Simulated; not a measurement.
# Magnetic order in a calculation of GdInCu₄

GdInCu₄, cubic, space group F4̄3m (No. 216). Collinear spins, PBEsol+U. Red arrows stand for moments up, blue ones for moments down; the arrows' direction in space is only a way to draw them. Other atoms are drawn small. Thin lines mark a cell that repeats in the calculation.

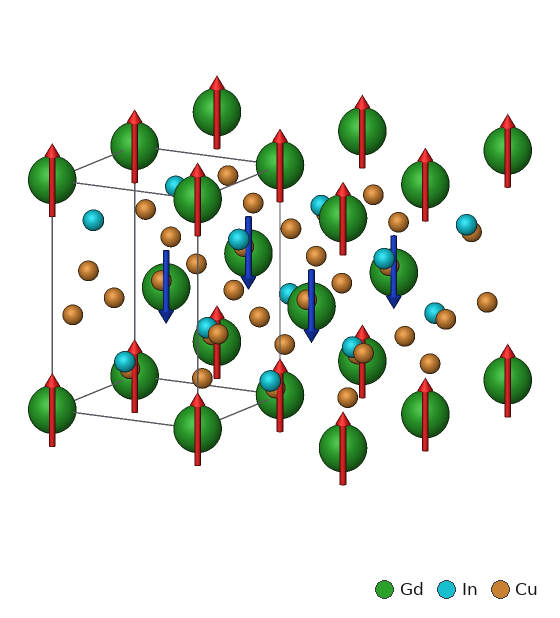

The Gd atoms carry 7.08 μB each, as the program attributes them to the atoms. Counted once each, as many moments point up as down, so the order is antiferromagnetic; the picture shows some atoms more than once. Seen from any one Gd atom, of the 12 Gd at 5.10 Å, 4 are parallel and 8 antiparallel. One run doesn't tell whether another order has a lower energy.

Measured cost: 2.6 min on 4 threads of Arm Neoverse V2, shared host (SCF, PBEsol+U, spin-polarised, GdInCu4, 12 atoms, k-mesh 12×6×12, cutoff 420 eV).
